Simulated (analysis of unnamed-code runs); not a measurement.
# Levels of V_I in a monolayer of MgI₂

An I vacancy (V_I) in a single layer of MgI₂, cut from the P3̄m1 crystal, in a cell of 27 atoms before the defect (PBE). Dots mark filled levels, one electron each.

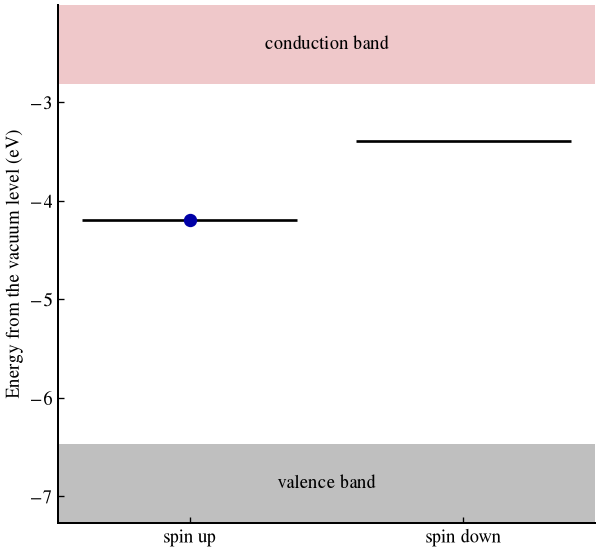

The host's gap runs from 6.47 to 2.81 eV below the vacuum, so it is 3.65 eV wide. Gaps by PBE fall short of measured ones as a rule, and spin–orbit coupling, left out here, shifts the band edges too. More than 0.15 eV from its edges the defect has one filled level, 2.27 eV (spin up) above the valence edge, and one empty one, 3.07 eV (spin down) above the valence edge. With a total moment of 1 μB the two spins have different levels. The neutral defect costs 3.09 eV under I-rich and 1.49 eV under Mg-rich conditions. The layer was cut from the bulk crystal; whether it can stand alone isn't tested. These are one-particle levels of the neutral defect at the zone centre; they show where charge could go, not at which Fermi level the charge changes.

Values given without a source come from calculations.

Wall times in the study that this comes from, which may hold more runs than are used here (cutoff 420 eV), all on 1 × NVIDIA GB200 (shared by up to 2 runs) with 32 threads of Arm Neoverse V2, shared host:

| run | level | formula | atoms | charge | k-mesh | runs | wall time |
| --- | --- | --- | --- | --- | --- | --- | --- |
| cell relaxation | PBE | MgI2 | 3 | 0 | 9×9×1 | 1 | 6.7 s |
| SCF | PBE | MgI2 | 27 | 0 | 1×1×1 | 1 | 1.7 s |
| SCF | PBE | MgI2 | 27 | 0 | 2×2×1 | 1 | 2.6 s |
| relaxation of atoms | PBE | MgI2 | 27 | 0 | 2×2×1 | 1 | 5.4 s |
| SCF and bands | PBE | MgI2 | 3 | 0 | 6×6×1 | 1 | 3.6 s |
| relaxation of atoms | PBE, spin-polarised | Mg9I17 | 26 | 0 | 2×2×1 | 2 | 9.1 to 43 s each |
| relaxation of atoms | PBE | Mg9I17 | 26 | +1 | 2×2×1 | 1 | 5 s |
| SCF | PBE, spin-polarised | Mg9I17 | 26 | 0 | 2×2×1 | 2 | 16 to 17 s each |
| SCF and DOS | PBE | Mg9I17 | 26 | +1 | 2×2×1 | 1 | 5.8 s |
